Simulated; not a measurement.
## Single-point calculation of ZnNi (part 1 of 2)

The run: single-point calculation of ZnNi (Pm-3m, 4 atoms in the cell). Method and program: DFT, PBE, PAW with the program's default frozen-core files, scalar-relativistic, spin-polarised.

The structure derives from an entry of the Crystallography Open Database. It belongs to a series of runs on one base structure; here: parallel moments, PAW files.

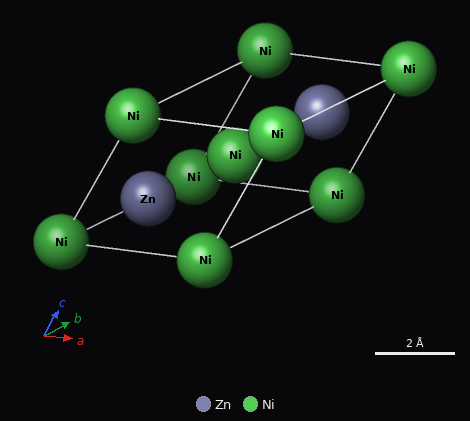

**Figure 1.** The structure (spheres-only view of the reduced cell, seen at an oblique angle).

**Input**
```yaml
crystal:
  lattice:
    - [2.9083, 2.9083, 0.0]
    - [2.9083, 0.0, 2.9083]
    - [2.9083, 0.0, -2.9083]
  atoms:
    - { symbol: Zn, position: [0.5, 0.25, 0.75] }
    - { symbol: Zn, position: [0.5, 0.75, 0.25] }
    - { symbol: Ni, position: [0.0, 0.0, 0.0], spin: 1.5 }
    - { symbol: Ni, position: [0.0, 0.5, 0.5], spin: 1.5 }
magnetization:
  spin_polarized: true
kpoints:
  mp_grid: { grid: [10, 10, 10] }
scf:
  occupations: { method: fermi_dirac, width: 0.05 }
  lower_state_search: "off"
hamiltonian:
  xc: pbe
  pseudopotentials: { kind: paw }
output:
  forces: true
  stress: true
  eigenvalues: true
  populations: true
  write_density: true
  write_potential: true
  elf: true
  volumetric_format: npy
```

Run as:
```bash
dft run input.yaml --threads 2 --pin off --max-ram 6144MiB --backend cpu --events-out ev --progress --plain --runs-dir out
```

**What the program printed**
```
Engine: dft, x86_64-unknown-linux-gnu
Pseudopotentials: kind: paw
Pseudopotential: Zn, paw, valence charge 12, recommended cutoff 420 eV (normal), Zn.paw
Pseudopotential: Ni, paw, valence charge 18, recommended cutoff 420 eV (normal), Ni.paw
Functional definition: PBE
  parameter kappa = 0.804
  parameter beta = 0.06672455060314922
  exchange = pbe_x(kappa = kappa, mu = beta*pi^2/3)
  correlation = pbe_c(beta = beta)
Crystal: 4 atoms, lattice volume = 49.198 Å³
Basis set: ecut = 420 eV, 941 PW (Γ), exchange–correlation on 60×60×60 points (8 copies of the dense FFT grid, shifted against one another)
Bands: 38, of which v1, the nominal top of the filled ones, is band 30 counted from 1 (29 counted from 0)
Symmetry: 96 space group operations
Space group: Pm-3m (ITA 221), of the structure as read, at distance tolerance 3.7e-5 Å
Magnetic group: BNS 221.92 (UNI 1594), of the structure as read, at distance tolerance 3.7e-5 Å
k-points: 47 of 1000
Non-local potential: Zn, projectors of the file, l = 0: 2, l = 1: 2, l = 2: 3, l = 3: 1
Non-local potential: Ni, projectors of the file, l = 0: 3, l = 1: 2, l = 2: 3, l = 3: 1
PAW form: soft (Blöchl's): semilocal exchange-correlation on the pseudo side does not see the compensation charge
PAW one-centre angular grid: Zn, 590 points (default); XC on 64 Gauss nodes
PAW one-centre angular grid: Ni, 590 points (default); XC on 64 Gauss nodes
Initial density: superposition of atomic densities (chi_scale 0.1, normalization cell)
Starting moments: Σ|m| = 3 μB on 2 of 4 sites
Initial wavefunctions: pseudopotential atomic-orbital guess
Functional: x = pbe(κ = 0.804, μ = 0.2195149727645171), c = pbe(β = 0.06672455060314922)
SCF iter   1: F=—  HF=-18320.751479 eV  |F-HF|=—  |Δ(HF+E_count)|=         —  Δρ=2.10e-1 (↑5.42e-2 ↓2.10e-1)  dr2=2.02e1  dr2_m=5.27e0  M=0.482 μB ∫|m|=0.594 μB  β_m=0.30  ethr=3.10e-3  ⟨swp⟩=6.2  Hψ=13243  notcnv=0
preconditioner: auto → Kerker (q_TF=auto, 2.820 Å⁻¹)  [metal: Δε(μ)=0.022 eV  Ē_g=10.465 eV  σ=0.050 eV  W_gap=0.11  n_scr=14 (ndim 8)  ℏωp=35.1 eV  f_vac=0.000  D(μ)=1.39/eV (n_scr^D=14)]
spin=Collinear: Kerker preconditioning applied to the charge; magnetization (m = ρ↑ − ρ↓) channel mixes plain (no charge-response kernel on spin).
SCF iter   2: F=—  HF=-18318.892146 eV  |F-HF|=—  |Δ(HF+E_count)|=    1.86e0  Δρ=8.34e-2 (↑8.34e-2 ↓4.57e-2)  dr2=9.03e-1  dr2_m=1.66e0  M=0.701 μB ∫|m|=0.971 μB  β_m=0.30  ethr=3.10e-3  ⟨swp⟩=3.0  Hψ=7998  notcnv=0  defer=220
SCF iter   3: F=—  HF=-18318.641835 eV  |F-HF|=—  |Δ(HF+E_count)|=   2.50e-1  Δρ=6.54e-2 (↑3.99e-2 ↓6.54e-2)  dr2=1.21e0  dr2_m=1.15e0  M=0.601 μB ∫|m|=0.778 μB  β_m=0.30  ethr=1.51e-3  ⟨swp⟩=2.7  Hψ=6259  notcnv=0  defer=212
SCF iter   4: F=—  HF=-18318.309553 eV  |F-HF|=—  |Δ(HF+E_count)|=   3.32e-1  Δρ=4.35e-2 (↑4.35e-2 ↓3.11e-2)  dr2=8.95e-2  dr2_m=6.06e-1  M=0.575 μB ∫|m|=0.770 μB  β_m=0.30  ethr=1.51e-3  ⟨swp⟩=2.4  Hψ=5344  notcnv=0  defer=212
SCF iter   5: F=—  HF=-18318.385025 eV  |F-HF|=—  |Δ(HF+E_count)|=   7.55e-2  Δρ=4.00e-2 (↑4.00e-2 ↓1.75e-2)  dr2=2.34e-1  dr2_m=3.55e-1  M=0.538 μB ∫|m|=0.728 μB  β_m=0.30  ethr=1.49e-4  ⟨swp⟩=2.8  Hψ=6987  notcnv=0  defer=210
SCF iter   6: F=—  HF=-18318.409248 eV  |F-HF|=—  |Δ(HF+E_count)|=   2.42e-2  Δρ=2.90e-2 (↑2.90e-2 ↓1.79e-2)  dr2=6.83e-2  dr2_m=2.40e-1  M=0.492 μB ∫|m|=0.655 μB  β_m=0.30  ethr=1.49e-4  ⟨swp⟩=2.0  Hψ=4046  notcnv=0  defer=210
Mixer restart at iter 6: flushing history
spin-set hold released at iteration 6 (site moments contracting): the magnetisation degrees of freedom join the quasi-Newton model from the next iteration; the mixer history was flushed
SCF iter   7: F=—  HF=-18318.421801 eV  |F-HF|=—  |Δ(HF+E_count)|=   1.26e-2  Δρ=2.09e-2 (↑2.09e-2 ↓1.77e-2)  dr2=1.42e-2  dr2_m=1.65e-1  M=0.451 μB ∫|m|=0.593 μB  β_m=0.64  ethr=1.14e-4  ⟨swp⟩=1.7  Hψ=3661  notcnv=0  defer=210
SCF iter   8: F=—  HF=-18318.490691 eV  |F-HF|=—  |Δ(HF+E_count)|=   6.89e-2  Δρ=2.09e-2 (↑2.09e-2 ↓1.07e-2)  dr2=3.06e-1  dr2_m=1.22e-2  M=0.314 μB ∫|m|=0.392 μB  β_m=0.50  ethr=2.36e-5  ⟨swp⟩=2.8  Hψ=7303  notcnv=0  defer=210
SCF iter   9: F=—  HF=-18318.450280 eV  |F-HF|=—  |Δ(HF+E_count)|=   4.04e-2  Δρ=8.45e-3 (↑1.87e-3 ↓8.45e-3)  dr2=3.13e-2  dr2_m=5.93e-3  M=0.228 μB ∫|m|=0.281 μB  β_m=0.75  ethr=2.36e-5  ⟨swp⟩=2.7  Hψ=7666  notcnv=0  defer=210
SCF iter  10: F=—  HF=-18318.454194 eV  |F-HF|=—  |Δ(HF+E_count)|=   3.91e-3  Δρ=6.03e-3 (↑2.21e-3 ↓6.03e-3)  dr2=2.20e-2  dr2_m=2.09e-3  M=0.167 μB ∫|m|=0.197 μB  β_m=0.88  ethr=2.36e-5  ⟨swp⟩=1.7  Hψ=3930  notcnv=0  defer=210
SCF iter  11: F=—  HF=-18318.453008 eV  |F-HF|=—  |Δ(HF+E_count)|=   1.19e-3  Δρ=1.71e-3 (↑1.71e-3 ↓9.85e-4)  dr2=6.93e-4  dr2_m=5.66e-4  M=0.118 μB ∫|m|=0.135 μB  β_m=0.79  ethr=2.36e-5  ⟨swp⟩=2.0  Hψ=5845  notcnv=0  defer=210
SCF iter  12: F=—  HF=-18318.453032 eV  |F-HF|=—  |Δ(HF+E_count)|=   2.42e-5  Δρ=1.63e-3 (↑1.63e-3 ↓3.84e-4)  dr2=8.58e-4  dr2_m=3.00e-4  M=0.095 μB ∫|m|=0.107 μB  β_m=0.85  ethr=1.15e-6  ⟨swp⟩=2.0  Hψ=5515  notcnv=0  defer=210
SCF iter  13: F=—  HF=-18318.453247 eV  |F-HF|=—  |Δ(HF+E_count)|=   2.15e-4  Δρ=4.36e-4 (↑4.05e-4 ↓4.36e-4)  dr2=5.70e-6  dr2_m=7.70e-5  M=0.052 μB ∫|m|=0.058 μB  β_m=0.93  ethr=1.15e-6  ⟨swp⟩=2.0  Hψ=4981  notcnv=0  defer=210
SCF iter  14: F=—  HF=-18318.453365 eV  |F-HF|=—  |Δ(HF+E_count)|=   1.18e-4  Δρ=2.40e-4 (↑2.40e-4 ↓1.54e-4)  dr2=4.97e-6  dr2_m=1.69e-5  M=0.022 μB ∫|m|=0.025 μB  β_m=0.96  ethr=9.49e-9  ⟨swp⟩=2.8  Hψ=6641  notcnv=0  defer=210
SCF iter  15: F=—  HF=-18318.453388 eV  |F-HF|=—  |Δ(HF+E_count)|=   2.33e-5  Δρ=7.37e-5 (↑7.37e-5 ↓3.46e-5)  dr2=4.12e-6  dr2_m=2.29e-7  M=0.003 μB ∫|m|=0.003 μB  β_m=0.98  ethr=8.28e-9  ⟨swp⟩=2.3  Hψ=6438  notcnv=0  defer=210
SCF iter  16: F=—  HF=-18318.453388 eV  |F-HF|=—  |Δ(HF+E_count)|=   1.18e-7  Δρ=2.33e-5 (↑2.33e-5 ↓9.81e-6)  dr2=1.55e-7  dr2_m=1.01e-7  M=0.002 μB ∫|m|=0.002 μB  β_m=0.99  ethr=6.87e-9  ⟨swp⟩=1.5  Hψ=3531  notcnv=0  defer=210
iter 17 did not close the SCF: its close was put off for a magnetic moment that had not settled (scf_convergence_deferred on its scf_iter line)
SCF iter  17: F=-18318.453388 eV  HF=-18318.453388 eV  |F-HF|=1.31e-10  |Δ(HF+E_count)|=   1.28e-7  Δρ=2.51e-6 (↑1.42e-6 ↓2.51e-6)  dr2=1.81e-9  dr2_m=1.34e-9  M=-0.000 μB ∫|m|=0.000 μB  β_m=1.00  ethr=1.67e-10  ⟨swp⟩=13.6  Hψ=28054  notcnv=0
iter 18 did not close the SCF: its close was put off for a magnetic moment that had not settled (scf_convergence_deferred on its scf_iter line)
SCF iter  18: F=-18318.453388 eV  HF=-18318.453388 eV  |F-HF|=2.91e-11  |Δ(HF+E_count)|=   2.54e-9  Δρ=7.06e-7 (↑6.25e-7 ↓7.06e-7)  dr2=9.18e-11  dr2_m=1.61e-10  M=-0.000 μB ∫|m|=0.000 μB  β_m=1.00  ethr=3.02e-12  ⟨swp⟩=5.1  Hψ=18766  notcnv=0
SCF iter  19: F=-18318.453388 eV  HF=-18318.453388 eV  |F-HF|=5.82e-11  |Δ(HF+E_count)|=  1.49e-10  Δρ=2.73e-7 (↑2.73e-7 ↓1.49e-7)  dr2=6.38e-11  dr2_m=2.22e-12  M=0.000 μB ∫|m|=0.000 μB  ethr=1.00e-12  ⟨swp⟩=4.8  Hψ=16658  notcnv=0
WARN: the starting moments were not kept: the SCF closed with an absolute magnetisation of 9.4e-6 μB, where they sum to 3 μB in size (2 sites). That is at most 0.1 of that sum. Measured as dr2_m measures the in/out step, that magnetisation stands 1.0e-10 eV from none, at or under the dr2_threshold of 1.0e-7 eV: it is no larger than a step whose dr2_m would equal this threshold. The system may hold no moment; this SCF shows only that its start led to no more than that. To try another start: raise the starting moments (crystal.atoms[].spin, magnetization.per_species, magnetization.initial_magnetization, or on a non-collinear deck that types none of these the spinor_matrix: blocks that start its atoms; where the total moment is fixed, keep their sum and leave initial_magnetization as it is; typed ones take the place of any that the run laid by itself, positive ones on a crystal's lanthanoids without a Hubbard term where scf.initial_density.shell_occupations: [] is typed) or, if the notice of its spin-set hold's release reads "site moments contracting" or "site moments show no strong build", lengthen the hold (scf.mixing.spin_hold: { on: { confirm: 4 } }). Each may lead to a state that holds a moment. A second SCF, from the converged charge density, with the starting moments and any scf.initial_density.shell_occupations laid on it anew, would have followed, and was not run: the deck does not ask for one (magnetization.retry_lost_moments is false, the default). To let it run, set magnetization.retry_lost_moments: true and run the deck again, where that key's refused combinations let it; where memory then withholds it, that run's warning says so.
SCF 1 converged in 19 iterations: F = -18318.453388 eV  dr2 = 6.38e-11
  greatest PAW one-centre occupation: 1.001 electrons in one spin orbital (limit 2), on the Ni atom at site 3 (counted from 0), in its partial waves of l = 1
```

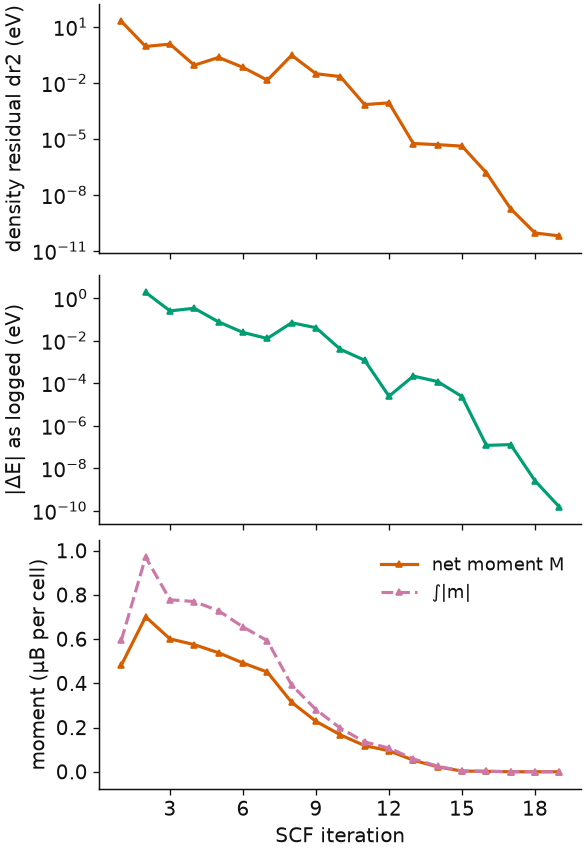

**Figure 2.** Convergence of the self-consistent field: density residual dr2, size of the energy change and magnetic moment against the SCF iteration. The residual falls unevenly and jumps up by a factor of two or more 2 times on the way down. The net moment goes from 0.5 to 0.0 μB per cell, and ∫|m| falls to zero.

```
SCF converged after 19 iterations
Magnetization: 0.0000 μB (30.0000 up, 30.0000 down)
Absolute magnetization: 0.0000 μB (∫|ρ↑−ρ↓|, with the PAW one-centre terms)
Spin contamination: 0.0000 ħ² per cell (⟨S²⟩ above its minimum at these occupations)
Per-site moments (μB) at R_I (Å): [(-7.498918405260598e-8, 1.0389479437533418), (-7.498918407406005e-8, 1.0389479437533418), (4.367441355206367e-6, 1.0389479437533418), (4.3674413553348915e-6, 1.0389479437533418)]
Free energy (F): -18318.453388 eV
Harris-Foulkes:  -18318.453388 eV  (|F-HF|=5.82e-11)
Internal energy: -18318.431285 eV  (E = F + TS)
E sigma→0 (E₀):  -18318.442337 eV
Entropy (-TS):   -0.022103 eV (-5.526 meV/atom)
Fermi energy:    14.685900 eV
--- Per-component energies (eV) ---
  E_band       = -486.228731
  E_kinetic    = 831.525126
  E_local      = -10352.700024  (includes V_loc(G=0)·N_el)
  E_nonlocal   = 2501.713495
  E_hartree    = 4354.215334
  E_xc         = -445.339958
  E_vxc        = -324.392006  (∫ρ·V_xc dr)
  E_paw        = -6918.052455  (= ΣΔE_a)
  E_vpaw       = -1850.806906  (= ΣTr[D̂ρ^β])
  E_aug_tail   = 0.000163  (compensation charges beyond the density's cutoff)
  E_ewald      = -8289.792966
  E_smearing   = -0.022103  (= −TS)
  E_closure    = 0.000000  (closes the sum)
  Σ components = -18318.453388   (vs F -18318.453388, Δ=0.00e0)
```

The run behind this (4 atoms in its input) took 10 s of wall time on 2 threads of Intel Xeon Platinum 8488C (Sapphire Rapids), with a peak memory of 0.5 GiB. The host was shared with other jobs. The program was a development build.
